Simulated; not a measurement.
## Run report: SnSb, single-point calculation

The run: single-point calculation of SnSb (Fm-3m, 2 atoms in the cell). Method and program: DFT, PBEsol, all-electron LAPW, Dirac equation with spin-orbit coupling; levels and slopes on a fine mesh.

The structure derives from an entry of the Crystallography Open Database. It belongs to a series of runs on one base structure; here: spin-orbit coupling on. Figures and captions count atoms from 1; the log counts them from 0 in places.

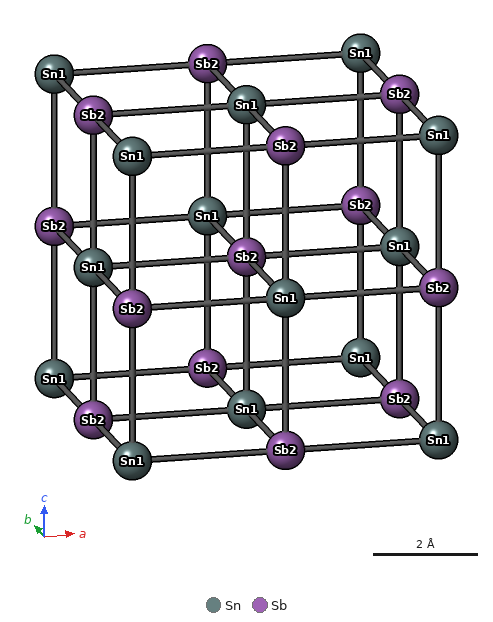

Fig. 1: The structure as given in the input (ball-and-stick view of the cell 4 times as large as that of the calculation, set on its symmetry axes, seen slightly off an axis; atoms are numbered from 1 in the order of the input).

## Input file
```yaml
crystal:
  lattice:
    - [0.0, 3.04571300317, 3.04571300317]
    - [3.04571300317, 0.0, 3.04571300317]
    - [3.04571300317, 3.04571300317, 0.0]
  atoms:
    - { symbol: Sn, position: [0.0, 0.0, 0.0] }
    - { symbol: Sb, position: [0.5, 0.5, 0.5] }
kpoints:
  mp_grid: { grid: [10, 10, 10] }
scf:
  occupations: { method: fermi_dirac, width: 0.1 }
hamiltonian:
  xc: pbesol
  pseudopotentials: { kind: all_electron, lapw: { basis_error: 0.001 } }
magnetization:
  noncollinear: true
  spin_orbit: true
output:
  forces: true
  stress: true
  eigenvalues: true
  eigenstates:
    nscf_kmesh: { grid: [12, 12, 12] }
    de_dk: true
    e_range: [-14, 14]
checkpoint:
  write: ck
  write_wavefunctions: false
```

Machine: 1 thread of Arm Neoverse V2, 24 GiB of memory available, shared host.

Launch command:
```bash
dft run input.yaml --threads 1 --pin off --max-ram 3072MiB --backend cpu --events-out ev --progress --plain --runs-dir out
```

## Log
```
LAPW: plane waves up to 7.350 Å⁻¹, error target 1.0e-3 eV per atom; Dirac's equation on spinors; Sn in spheres of 1.529 Å, 22 of its electrons in bands; Sb in spheres of 1.517 Å, 23 of its electrons in bands (how accurate: hamiltonian.pseudopotentials.lapw.basis_error, Limitations)
Engine: dft, aarch64-unknown-linux-gnu
Pseudopotentials: kind: all_electron
Pseudopotential: Sn, LAPW, valence charge 22, lapw/all_electron/dirac/gaussian/Sn, Dirac's equation, gaussian nucleus
Pseudopotential: Sb, LAPW, valence charge 23, lapw/all_electron/dirac/gaussian/Sb, Dirac's equation, gaussian nucleus
Functional definition: PBEsol
  exchange = pbesol_x
  correlation = pbesol_c
non-collinear run that drives no moment, with spin-orbit: no starting moment large enough to seed its density (crystal.atoms[].spin), no starting occupations that ask for one, no magnetisation constraint and no magnetic field, so the semilocal B_xc is pinned to zero
Crystal: 2 atoms, lattice volume = 56.506 Å³
Basis set: ecut = 205.8174869492457 eV, 339 PW (Γ), exchange–correlation at level 2
Bands: 54, of which v1, the nominal top of the filled ones, is band 45 counted from 1 (44 counted from 0)
Symmetry: 48 space group operations + 48 with time reversal
Magnetic group: BNS 225.117 (UNI 1619), of the structure as read, at distance tolerance 3.8e-5 Å
k-points: 47 of 1000
Non-local potential: Sn, projectors of the file, none
Non-local potential: Sb, projectors of the file, none
Initial density: superposition of atomic densities (chi_scale 0.1, normalization cell, long waves kept (reshape's long-wave potential 0.00 eV rms))
Initial wavefunctions: plane waves of lowest kinetic energy (no species holds an atomic orbital)
Functional: x = pbesol(κ = 0.804, μ = 0.12345679012345678), c = pbesol(β = 0.046)
iter 1 solved again at ethr=1.46e-4 eV; its pass at ethr=1.00e-1 eV (dr2=6.57e-2 eV) is discarded
SCF iter   1: F=—  HF=-344411.868233 eV  |F-HF|=—  |Δ(HF+E_count)|=         —  Δρ=1.04e-2  dr2=6.62e-2  dr2_m=0.00e0 (ungated)  ethr=1.46e-4  |M|=0.00e0 ∫|m|=0.00e0 μB  β_m=0.30  ⟨swp⟩=3.0  Hψ=16763  notcnv=0
preconditioner: auto → Kerker (q_TF=auto, 2.627 Å⁻¹)  [metal: Δε(μ)=0.032 eV  Ē_g=17.390 eV  σ=0.100 eV  W_gap=0.08  n_scr=14 (ndim 8)  ℏωp=21.5 eV  f_vac=0.006  D(μ)=1.22/eV (n_scr^D=8)]
spin=Noncollinear: Kerker preconditioning applied to the charge; magnetization (m_x, m_y, m_z) channels mix plain (no charge-response kernel on spin).
SCF iter   2: F=—  HF=-344411.850897 eV  |F-HF|=—  |Δ(HF+E_count)|=   1.73e-2  Δρ=8.21e-3  dr2=4.28e-2  dr2_m=0.00e0 (ungated)  ethr=1.46e-4  |M|=0.00e0 ∫|m|=0.00e0 μB  β_m=0.52  ⟨swp⟩=2.0  Hψ=7537  notcnv=0
SCF iter   3: F=—  HF=-344411.845088 eV  |F-HF|=—  |Δ(HF+E_count)|=   5.81e-3  Δρ=3.82e-3  dr2=1.14e-2  dr2_m=0.00e0 (ungated)  ethr=9.52e-5  |M|=0.00e0 ∫|m|=0.00e0 μB  β_m=0.66  ⟨swp⟩=2.0  Hψ=7543  notcnv=0
SCF iter   4: F=—  HF=-344411.844872 eV  |F-HF|=—  |Δ(HF+E_count)|=   2.15e-4  Δρ=1.33e-3  dr2=1.84e-3  dr2_m=0.00e0 (ungated)  ethr=2.54e-5  |M|=0.00e0 ∫|m|=0.00e0 μB  β_m=0.83  ⟨swp⟩=2.0  Hψ=7543  notcnv=0
iter 5 solved again at ethr=3.84e-7 eV; its pass at ethr=4.09e-6 eV (dr2=1.73e-4 eV) is discarded
SCF iter   5: F=—  HF=-344411.844729 eV  |F-HF|=—  |Δ(HF+E_count)|=   1.43e-4  Δρ=4.28e-4  dr2=1.73e-4  dr2_m=0.00e0 (ungated)  ethr=3.84e-7  |M|=0.00e0 ∫|m|=0.00e0 μB  β_m=0.79  ⟨swp⟩=2.0  Hψ=12752  notcnv=0
SCF iter   6: F=—  HF=-344411.844693 eV  |F-HF|=—  |Δ(HF+E_count)|=   3.63e-5  Δρ=2.66e-4  dr2=4.78e-5  dr2_m=0.00e0 (ungated)  ethr=3.84e-7  |M|=0.00e0 ∫|m|=0.00e0 μB  β_m=0.82  ⟨swp⟩=2.0  Hψ=7545  notcnv=0
SCF iter   7: F=—  HF=-344411.844709 eV  |F-HF|=—  |Δ(HF+E_count)|=   1.61e-5  Δρ=8.46e-5  dr2=5.45e-6  dr2_m=0.00e0 (ungated)  ethr=1.06e-7  |M|=0.00e0 ∫|m|=0.00e0 μB  β_m=0.90  ⟨swp⟩=2.8  Hψ=7656  notcnv=0
SCF iter   8: F=—  HF=-344411.844711 eV  |F-HF|=—  |Δ(HF+E_count)|=   1.93e-6  Δρ=1.90e-5  dr2=3.60e-7  dr2_m=0.00e0 (ungated)  ethr=1.21e-8  |M|=0.00e0 ∫|m|=0.00e0 μB  β_m=0.95  ⟨swp⟩=3.0  Hψ=7717  notcnv=0
SCF iter   9: F=—  HF=-344411.844711 eV  |F-HF|=—  |Δ(HF+E_count)|=   6.64e-8  Δρ=6.53e-6  dr2=4.01e-8  dr2_m=0.00e0 (ungated)  ethr=8.00e-10  |M|=0.00e0 ∫|m|=0.00e0 μB  β_m=0.98  ⟨swp⟩=2.0  Hψ=7545  notcnv=0
SCF iter  10: F=—  HF=-344411.844711 eV  |F-HF|=—  |Δ(HF+E_count)|=   2.27e-9  Δρ=2.29e-6  dr2=6.02e-9  dr2_m=0.00e0 (ungated)  ethr=8.91e-11  |M|=0.00e0 ∫|m|=0.00e0 μB  β_m=0.99  ⟨swp⟩=2.0  Hψ=7545  notcnv=0
SCF iter  11: F=—  HF=-344411.844711 eV  |F-HF|=—  |Δ(HF+E_count)|=   1.80e-9  Δρ=5.43e-7  dr2=1.71e-10  dr2_m=0.00e0 (ungated)  ethr=1.34e-11  |M|=0.00e0 ∫|m|=0.00e0 μB  β_m=0.99  ⟨swp⟩=2.5  Hψ=7599  notcnv=0
SCF iter  12: F=—  HF=-344411.844711 eV  |F-HF|=—  |Δ(HF+E_count)|=  5.24e-10  Δρ=1.68e-7  dr2=2.28e-11  dr2_m=0.00e0 (ungated)  ethr=4.73e-12 (applied; sched 1.00e-12)  |M|=0.00e0 ∫|m|=0.00e0 μB  β_m=0.98  ⟨swp⟩=2.0  Hψ=7545  notcnv=0
SCF iter  13: F=-344411.844711 eV  HF=-344411.844711 eV  |F-HF|=5.82e-11  |Δ(HF+E_count)|=  1.16e-10  Δρ=5.40e-8  dr2=2.31e-12  dr2_m=0.00e0 (ungated)  ethr=4.73e-12 (applied; sched 1.00e-12)  |M|=0.00e0 ∫|m|=0.00e0 μB  ⟨swp⟩=2.0  Hψ=7545  notcnv=0
SCF 1 converged in 13 iterations: F = -344411.844711 eV  dr2 = 2.31e-12
```

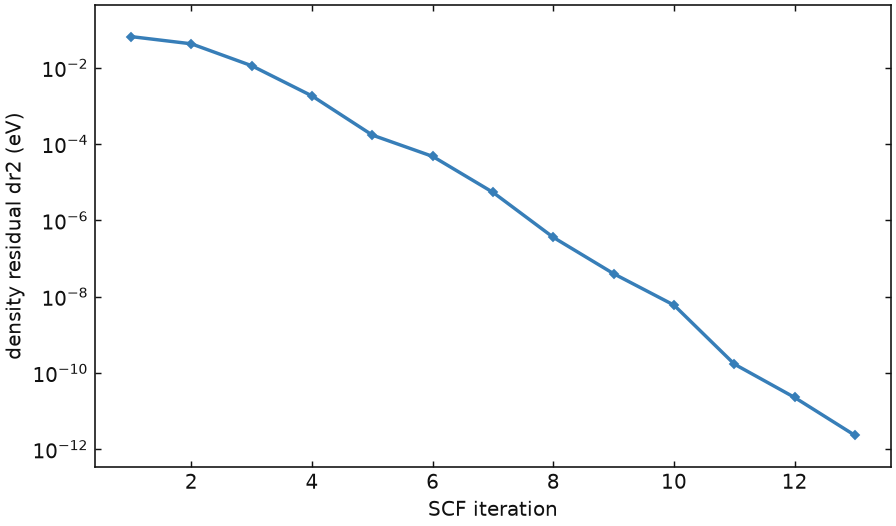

Fig. 2: Convergence of the self-consistent field: density residual dr2 against the SCF iteration. The residual falls at every step.

```
NSCF: frozen V_eff on 72 k-points
SCF converged after 13 iterations
Magnetization: |M| = 0.0000 μB,  M = (+0.0000, +0.0000, +0.0000) μB
Absolute magnetization: 0.0000 μB (∫|m|)
  site 0: m = (+0.0000, +0.0000, +0.0000) μB, |m| = 0.0000 μB  (R = 1.53 Å)
  site 1: m = (+0.0000, +0.0000, +0.0000) μB, |m| = 0.0000 μB  (R = 1.52 Å)
Free energy (F): -344411.844711 eV
Harris-Foulkes:  -344411.844711 eV  (|F-HF|=5.82e-11)
Internal energy: -344411.805836 eV  (E = F + TS)
E sigma→0 (E₀):  -344411.825273 eV
Entropy (-TS):   -0.038875 eV (-19.437 meV/atom)
Fermi energy:    13.023542 eV
--- Per-component energies (eV) ---
  E_band       = -1596.983152
  E_kinetic    = 363003.073024
  E_xc         = -8993.769742
  E_electrostatic = -698421.109117  (all electrons and nuclei)
  E_smearing   = -0.038875  (= −TS)
  E_closure    = 0.000000  (closes the sum)
  E_atoms      = -344402.963448  (free atoms, spherical and without spin; not in F)
  Σ components = -344411.844711   (vs F -344411.844711, Δ=0.00e0)
  Basis errors (estimates in eV, not in F): energy 3.2e-4 per atom: plane waves 3.1e-4 (1.7e-4 summed), levels above the bands 7.6e-26, relativity 7.7e-8, radial functions 9.6e-6, core shells 2.5e-9; eigenvalues (radial functions only) 1.1e-6; not estimated: angular momenta, meshes, grids; target (lapw.basis_error) 1.0e-3; muffin-tin radii Sn 1.529 Å, Sb 1.517 Å
--- Forces (eV/Å), atoms counted from 1 ---
  atom   1  Sn     0.00000000     0.00000000    -0.00000000
  atom   2  Sb     0.00000000    -0.00000000     0.00000000
  max |Σ_I F_I| component: 6.40e-27 eV/Å
--- Stress (GPa, compression-positive) ---
        0.079159       0.000000      -0.000000
        0.000000       0.079159       0.000000
       -0.000000       0.000000       0.079159
  P = ⅓ Tr σ = 0.0792 GPa (0.792 kbar)
--- Band table (eV; the first three rows and the last of 47) ---
  k-point 0: bands = ["-130.6925", "-130.6925", "-116.1135", "-116.1135", "-89.7357", "-89.7357", "-81.1215", "-81.1215", "-81.1215", "-81.1215", "-77.2445", "-77.2445", "-69.6502", "-69.6502", "-69.6502", "-69.6502", "-16.4148", "-16.4148", "-16.4148", "-16.4148", "-15.1764", "-15.1764", "-15.1764", "-15.1764", "-15.1671", "-15.1671", "-8.9207", "-8.9207", "-8.9207", "-8.9207", "-7.8852", "-7.8852", "-7.8852", "-7.8852", "-7.8772", "-7.8772", "1.1600", "1.1600", "10.7368", "10.7368", "11.7014", "11.7014", "12.4753", "12.4753", "12.4753", "12.4753", "17.0698", "17.0698", "17.9059", "17.9059", "17.9059", "17.9059", "18.4264", "18.4264"]
  k-point 1: bands = ["-130.6925", "-130.6925", "-116.1135", "-116.1135", "-89.7357", "-89.7357", "-81.1215", "-81.1215", "-81.1215", "-81.1215", "-77.2445", "-77.2445", "-69.6502", "-69.6502", "-69.6502", "-69.6502", "-16.4146", "-16.4146", "-16.4144", "-16.4144", "-15.1762", "-15.1762", "-15.1759", "-15.1759", "-15.1668", "-15.1668", "-8.9213", "-8.9213", "-8.9207", "-8.9207", "-7.8863", "-7.8863", "-7.8852", "-7.8852", "-7.8767", "-7.8767", "1.2749", "1.2749", "9.8024", "9.8024", "11.8916", "11.8916", "12.4856", "12.4856", "12.9819", "12.9819", "16.6132", "16.6132", "17.3011", "17.3011", "17.3878", "17.3878", "18.2693", "18.2693"]
  k-point 2: bands = ["-130.6925", "-130.6925", "-116.1135", "-116.1135", "-89.7357", "-89.7357", "-81.1215", "-81.1215", "-81.1215", "-81.1215", "-77.2445", "-77.2445", "-69.6502", "-69.6502", "-69.6502", "-69.6502", "-16.4143", "-16.4143", "-16.4136", "-16.4136", "-15.1758", "-15.1758", "-15.1745", "-15.1745", "-15.1660", "-15.1660", "-8.9227", "-8.9227", "-8.9206", "-8.9206", "-7.8893", "-7.8893", "-7.8850", "-7.8850", "-7.8752", "-7.8752", "1.6168", "1.6168", "8.3419", "8.3419", "12.0077", "12.0077", "12.5370", "12.5370", "13.6231", "13.6231", "15.6997", "15.6997", "16.2414", "16.2414", "16.4918", "16.4918", "18.5017", "18.5017"]
  k-point 46: bands = ["-130.6925", "-130.6925", "-116.1135", "-116.1135", "-89.7357", "-89.7357", "-81.1215", "-81.1215", "-81.1215", "-81.1215", "-77.2445", "-77.2445", "-69.6502", "-69.6502", "-69.6502", "-69.6502", "-16.4126", "-16.4126", "-16.4121", "-16.4121", "-15.1743", "-15.1743", "-15.1731", "-15.1731", "-15.1628", "-15.1628", "-8.9234", "-8.9234", "-8.9204", "-8.9204", "-7.8950", "-7.8950", "-7.8860", "-7.8860", "-7.8677", "-7.8677", "4.1421", "4.1421", "6.1147", "6.1147", "8.3354", "8.3354", "8.9979", "8.9979", "13.1544", "13.1544", "15.7403", "15.7403", "17.6807", "17.6807", "19.7381", "19.7381", "20.6620", "20.6620"]
--- Fermi surface from the table of eigenstates, both spin states counted (twice the sheets' area in a run without spin) ---
  How far the three rows differ hints at the mesh's error and does not bound it.
  reading                E - E_F (eV)   area (Å⁻²)  resistivity times mean free path along x, y, z (Ω·m²), under one mean free path over the surface
  by tetrahedra               -0.0280       30.771  9.9351e-16  9.9351e-16  9.9351e-16
  by the states' slopes       -0.0283       32.323  9.4581e-16  9.4581e-16  9.4581e-16
  on every second point       -0.1041       32.100  9.5239e-16  9.5239e-16  9.5239e-16
```

## Results in brief

| quantity | value |
| --- | --- |
| outcome | converged |
| space group (tolerance 0.01 Å) | Fm-3m (225) |
| electrons in bands (core shells apart) | 45 |
| free energy | −344411.8447 eV |
| Fermi energy | 13.024 eV |
| net moment of the cell | 0.00 μB |
| integrated absolute moment | 0.00 μB |
| pressure | 0.08 GPa |
| largest force (length of the vector) | under 0.001 eV/Å |
| wall time | 3.3 min |
| peak memory | 0.58 GiB |
